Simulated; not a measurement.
# Charge states of I_F in MgF₂

I on an F site (I_F) in MgF₂ (P4₂/mnm), in a supercell of 72 atoms. The total energies were computed with PBEsol. Formation energies are given with chemical potentials of the pure elements. For F that is the F-rich limit. Other conditions shift all charge states alike, by an amount that depends on the compounds of I too. Each straight piece belongs to one charge state, whose charge is the slope; dots mark the transition levels.

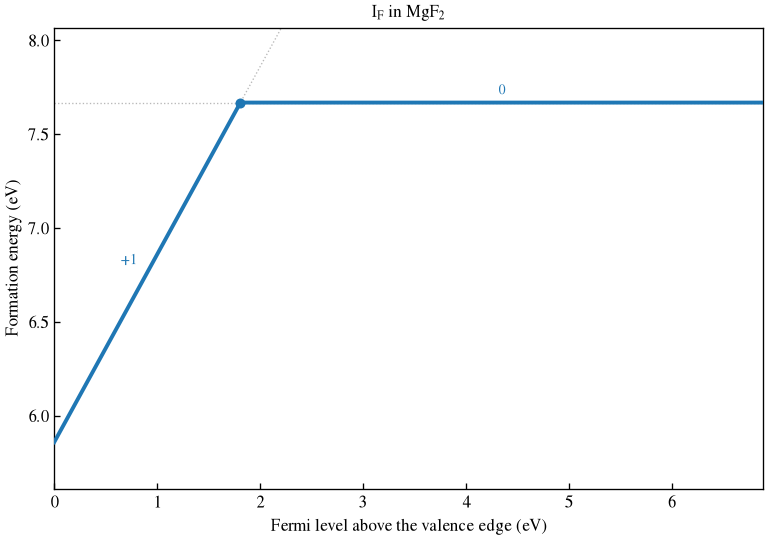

From the valence edge to the conduction edge the lowest charge state goes +1 → 0. The transition level is ε(+1/0) = 1.81 eV, counted from the valence edge.

```
charge state  formation energy at the valence edge (eV)  at the conduction edge (eV)
          +1                                       5.86                        12.75
           0                                       7.67                         7.67
```

Charge states from +1 to −1 were run. In charge state −1 carriers would sit in a band of the host, so it is left out. The corrections for finite cell size reach 0.85 eV. PBEsol gives a gap of 6.89 eV, probably less than the measured one, and it can misplace deep levels by an eV or more. I is taken from the pure element. If one of its compounds is more stable under these conditions, the defect costs more, by the same amount in every charge state.

Measured cost of this study's runs, whether or not they are used above, all on 4 threads of Arm Neoverse V2, shared host:

| run | level | formula | atoms | charge | k-mesh | cutoff | runs | wall time |
| --- | --- | --- | --- | --- | --- | --- | --- | --- |
| relaxation of atoms | PBEsol, spin-polarised | Mg24IF47 | 72 | -1 | 1×1×1 | 420 eV | 1 | 3.1 min |
| relaxation of atoms | PBEsol | Mg24IF47 | 72 | 0 | 1×1×1 | 420 eV | 1 | 85 s |
| relaxation of atoms | PBEsol, spin-polarised | Mg24IF47 | 72 | +1 | 1×1×1 | 420 eV | 1 | 5.8 min |
| relaxation of atoms | PBEsol | MgF2 | 18 | 0 | 2×2×1 | 420 eV | 1 | 1.6 s |
| SCF and bands | PBEsol | MgF2 | 6 | 0 | 6×6×9 | 420 eV | 2 | 2.4 to 2.5 s each |
| SCF and fields at the nuclei, from a saved state | PBEsol, spin-polarised | Mg24IF47 | 72 | -1 | 2×2×2 | 420 eV | 1 | 3.1 min |
| SCF, from a saved state | PBEsol | Mg24IF47 | 72 | 0 | 2×2×2 | 420 eV | 3 | 70 to 75 s each |
| SCF and fields at the nuclei, from a saved state | PBEsol, spin-polarised | Mg24IF47 | 72 | +1 | 2×2×2 | 420 eV | 1 | 2.7 min |
| SCF | PBEsol | MgF2 | 18 | 0 | 4×4×2 | 420 eV | 1 | 1.2 s |
| place-levels (post-processing) | PBEsol | Mg24IF47 | 72 | 0 | – | – | 1 | 0.31 s |

Each time is that of one step. Some steps read the files of earlier runs, which need not all be listed here.
